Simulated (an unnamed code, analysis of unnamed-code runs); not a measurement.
# Cl_O (+1) in a 72-atom cell of SiO2 (P3_221), part 2 of 2

Aim: the structure, spin and electronic states of Cl_O in SiO2 (P3_221) with charge +1. The model is a cell of 72 host atoms with 1 O taken out and 1 Cl put in.

unnamed code; plane-wave PAW DFT, PBE; relaxation and single points of a defect supercell at fixed charge in a uniform background.

So far: The starting structure; Relaxation, PBE.

### Step 3. Levels and charges at this geometry

Level of this step: plane-wave PAW DFT, PBE; single point of a charged defect supercell on the structure relaxed with PBE; PAW set soft_1 (unnamed code).

This run also reports how far each state near the gap is spread.

Contents of qp1.point/input.yaml:

```yaml
crystal:
  checkpoint: "../qp1.relax_smeared.run"
  host: checkpoint
total_charge: 1
basis:
  ecutwfc: 420
  xc_grid: 2
hamiltonian:
  xc: pbe
  pseudopotentials: { kind: paw, paw: { folder: soft_1 } }
kpoints:
  mp_grid: { grid: [1, 1, 1] }
scf:
  occupations: { method: fermi_dirac, width: 0.01 }
  max_iter: 60
output:
  forces: true
  eigenvalues: true
  charged_corrections:
    epsilon: [2.49, 2.49, 2.52]
    static_epsilon: [4.63, 4.63, 4.85]
    defect_position: [0.292779, 0.42071, 0.436092]
  eigenstates: { localisation: true }
  populations: true
  band_densities: [{ bands: [v1, v1] }, { bands: [c1, c1] }]
  write_density: true
  write_potential: true
  volumetric_format: npy
  elf: true
checkpoint:
  read: "../qp1.relax_smeared.run"
  write: "../qp1.point.run"
  compress: false
  write_wavefunctions: false
  write_every: 100000
```

Started as:

```sh
> dft run input.yaml --threads 4 --pin off --max-ram 7536MiB --backend cpu --events-out ev --progress --plain --runs-dir out
```

Numbers of over 12 decimals in the logs are rounded to 6 here.

Log:

```text
[...]
crystal.checkpoint: the structure is that of <dir>, a `relax` run, at its step 9: its result, under pbe at a charge of 1 e; 72 atoms read, 0 with a starting moment; crystal.structure_sha256 for this input is
[...]
Crystal: 72 atoms, lattice volume = 962.197 Å³
Basis set: ecut = 420 eV, 18793 PW (Γ), exchange–correlation on 144×144×150 points (8 copies of the dense FFT grid, shifted against one another)
Bands: 264, of which v1, the nominal top of the filled ones, is band 192 counted from 1 (191 counted from 0)
Symmetry: 1 space group operations
[...]
k-points: 1
[...]
Stability of the state it starts from, as read at its close in the unpolarized treatment: not read negative (Ritz values of 1 − χ₀K, real part plus size of imaginary part, from 1.0 to 1.3, by its mixing steps under no symmetry)
[...]
SCF iter   1: F=—  HF=-43093.585539 eV  |F-HF|=—  |Δ(HF+E_count)|=         —  Δρ=2.25e-6  dr2=4.01e-8  ethr=3.30e-11  ⟨swp⟩=5.0  Hψ=632  notcnv=0
[...]
SCF iter   2: F=-43093.585539 eV  HF=-43093.585539 eV  |F-HF|=6.26e-9  |Δ(HF+E_count)|=   1.99e-9  Δρ=7.95e-7  dr2=6.97e-9  ethr=1.04e-11  ⟨swp⟩=9.0  Hψ=1637  notcnv=0
SCF 1 converged in 2 iterations: F = -43093.585539 eV  dr2 = 6.97e-9
[...]
SCF converged after 2 iterations
Free energy (F): -43093.585539 eV
[...]
Internal energy: -43093.585539 eV  (E = F + TS)
E sigma→0 (E₀):  -43093.585539 eV
Fermi energy:    4.891716 eV
[...]
--- Forces (eV/Å), atoms counted from 1 ---
  atom   1  Si     0.00148526     0.00386857     0.00629523
  atom   2  Si    -0.00028557    -0.00425212    -0.00342185
  [... 1 atom left out ...]
  atom   4  O     -0.00147087    -0.00356731    -0.00318562
  atom   5  Cl     0.00398698     0.00352760     0.00242857
  [... 1 atom left out ...]
  atom   7  O      0.00500268    -0.00109139    -0.00088369
  [... 3 atoms left out ...]
  atom  11  Si     0.00155495    -0.00041917    -0.00119690
  [... 3 atoms left out ...]
  atom  15  O     -0.00906960     0.00044924     0.00446313
  [... 1 atom left out ...]
  atom  17  O      0.00465599    -0.00141786    -0.00294184
  [... 3 atoms left out ...]
  atom  21  Si    -0.00098918    -0.00082551    -0.00055966
  [... 3 atoms left out ...]
  atom  25  O      0.00001479     0.00005060    -0.00206687
  [... 1 atom left out ...]
  atom  27  O     -0.00059124    -0.00092212     0.00066362
  [... 25 atoms left out ...]
  atom  53  O     -0.00219556     0.00011909    -0.00082386
  [... 19 atoms left out ...]
  max |Σ_I F_I| component: 1.64e-5 eV/Å
[...]
F Makov-Payne    = n/a  (the rows are of the electrons' constant alone; dft place-levels tells what screens the charge)
[...]
--- Band table (eV) ---
[...]
--- Löwdin populations: 72 sites ---
  site symbol       q [e]
     0     Si      2.2601
     1     Si      2.2634
  [... 1 atom left out ...]
     3      O      6.7301
     4     Cl      7.0145
  [... 1 atom left out ...]
     6      O      6.7305
  [... 3 atoms left out ...]
    10     Si      2.3608
  [... 3 atoms left out ...]
    14      O      6.7321
  [... 1 atom left out ...]
    16      O      6.7465
  [... 3 atoms left out ...]
    20     Si      2.3611
  [... 3 atoms left out ...]
    24      O      6.7335
  [... 1 atom left out ...]
    26      O      6.7389
  [... 25 atoms left out ...]
    52      O      6.7525
  [... 19 atoms left out ...]
  spilling = 0.013580 (of n_electrons = 384.000000)
--- Band densities, each state counted as filled ---
  window                                       electrons  max residual (eV)  cut levels
  bands: [v1, v1]                               2.000000             1.5e-9           0
  bands: [c1, c1]                               2.000000             3.7e-5           0
```

Run time: 5.7 s. Hardware: 4 threads of Arm Neoverse V2, shared host; peak memory 1 GiB; 21 s of CPU time.

States next to the filling edge at the first k-point, on the run's own zero (eigenstates.tsv). The participation number counts the atoms that a state is spread over, of 72; bands count from 0.

```tsv
spin	band	energy (eV)	occupation	participation	largest share on	share
both	186	1.994	2.00	27.0	O60	0.08
both	187	2.032	2.00	33.7	O31	0.06
both	188	2.050	2.00	24.4	O61	0.10
both	189	2.115	2.00	27.4	O42	0.07
both	190	2.127	2.00	23.3	O68	0.10
both	191	2.146	2.00	30.0	O36	0.07
both	192	7.636	0.00	49.6	Cl5	0.05
both	193	8.661	0.00	6.3	Cl5	0.28
both	194	8.783	0.00	6.7	Si21	0.29
both	195	9.483	0.00	29.8	Si11	0.09
both	196	9.655	0.00	41.4	Si11	0.06
```

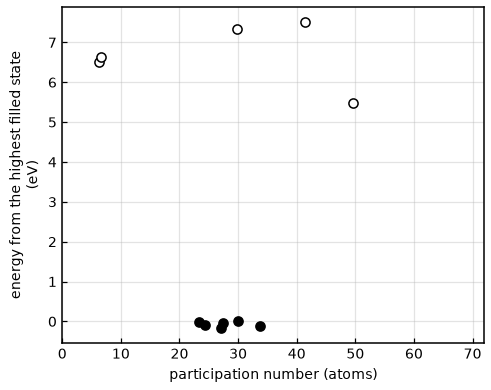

States next to the filling edge at the first k-point: energy against spread. Filled marks are occupied, open marks empty.

Under PBE at the zone centre alone, the highest filled state is spread over 30 of 72 atoms, and the lowest empty one, 5.49 eV above it, is spread over 50 of 72 atoms.

Löwdin populations of the atoms near the centre, and their excess over far atoms of the same element, which can also hold differences between inequivalent host sites (the log counts sites from 0):

```tsv
atom	distance from the centre (Å)	electrons	excess
Cl5	0.54	7.014	-
Si11	1.97	2.361	0.096
Si21	1.98	2.361	0.096
O4	2.66	6.730	-0.021
O7	2.71	6.730	-0.021
O15	2.74	6.732	-0.019
O25	2.78	6.733	-0.018
O27	2.88	6.739	-0.012
```

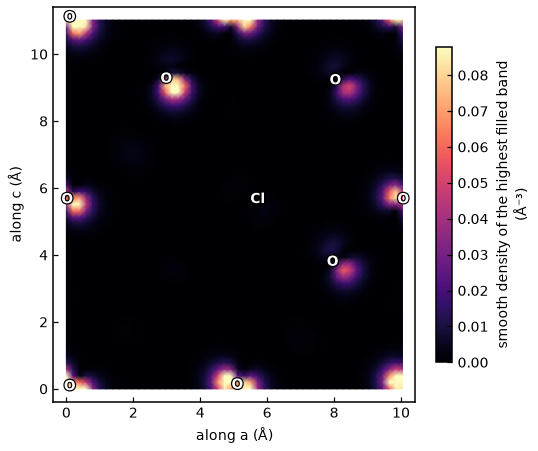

Smooth density of the highest filled band in the ac plane at fractional y = 0.421, through the centre, with atoms of Cl and O within 0.45 Å of it.

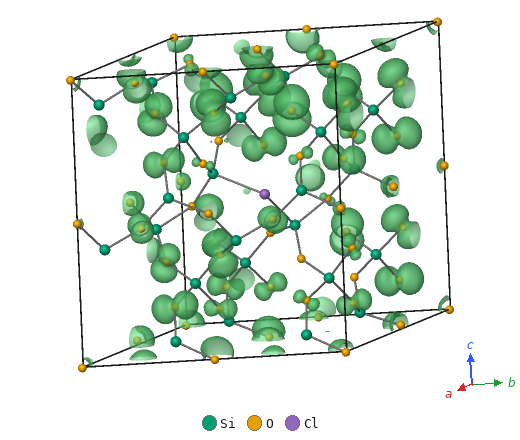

Surface of smooth density of the highest filled band = 0.0097 Å⁻³, which holds about 70 % of the integral of its size. Bonds to atoms that aren't drawn are left out.

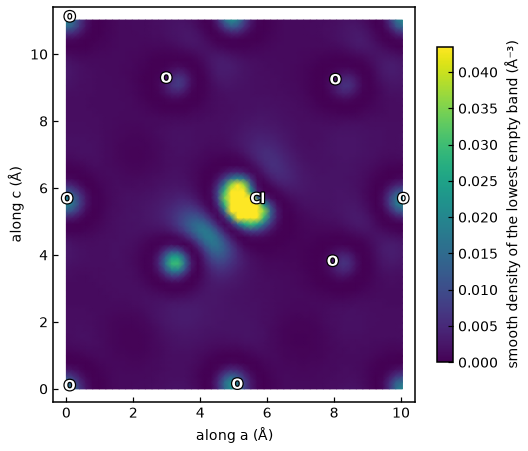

Smooth density of the lowest empty band in the ac plane at fractional y = 0.421, through the centre, with atoms of Cl and O within 0.45 Å of it.

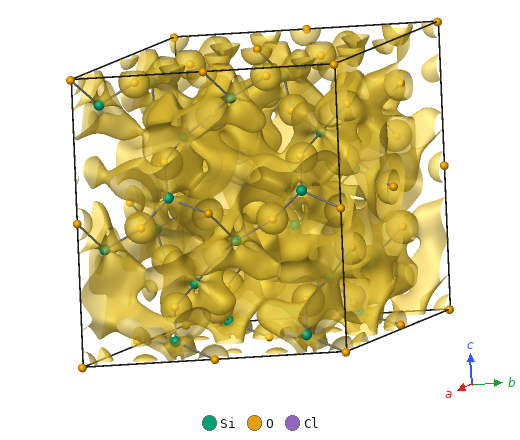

Surface of smooth density of the lowest empty band = 0.0017 Å⁻³, which holds about 70 % of the integral of its size. Bonds to atoms that aren't drawn are left out.

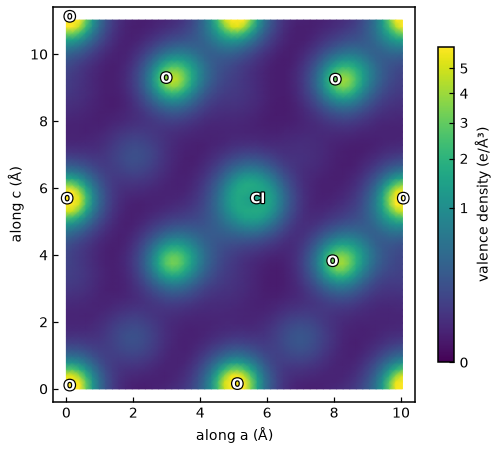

Valence density in the ac plane at fractional y = 0.421, through the centre, with atoms of Cl and O within 0.45 Å of it. It is the smooth field of the valence electrons, not physical close to the nuclei. The colour scale is stretched toward low values.

### Step 4. Summary of results

```yaml
charge: +1
total_moment: none, the run has no spin polarisation
energy_gained_in_the_first_finished_relaxation_of_this_state_as_set_up: 10.96 eV, from the randomly displaced start
largest_displacement_from_the_ideal_sites: 0.54 Å
neighbours_of_cl5: Si 2.17, Si 2.19, O 2.78, O 2.85, O 2.93, O 3.01, O 3.04 Å
move_of_cl5_off_its_site: 0.54 Å
highest_filled_state_at_the_first_k_point: spread over 30 of 72 atoms
lowest_empty_state_at_the_first_k_point: 5.49 eV above it, spread over 50 of 72 atoms
```

What this shows: At charge +1 the cell relaxes by 10.96 eV from its start (a figure that depends in part on that start) in its first finished relaxation; after the last one (PBE) atoms stand up to 0.54 Å from the ideal sites; at the first k-point the highest filled state is spread over 30 of 72 atoms and the lowest empty one lies 5.49 eV above it. The energy fell by 10.962 eV from the randomly displaced start; against the sites as typed, Cl5 ends farthest off, by 0.54 Å, once the mean shift is taken out. Limits: sampling at the zone centre alone can move energies of charged and open-shell states by tenths of an eV or more in cells of this size; PBE makes the gap too small and tends to spread out bound carriers.

[Logs are printed without paths, hosts, clocks, repeated set-up lines and the standing remarks that a program may print on its own settings, such as how far it seeks lower states.]

[Hosts, paths, dates, database ids (printed as entryN), source tags and the programs' standing remarks are cut or masked in the printed files.]

[A defect's name tells the site on which it was built; relaxed atoms can leave that site.]

[For some hosts the program warned that the k-mesh of the response run may be too coarse for force constants and the static dielectric constant; such warnings are not shown here.]
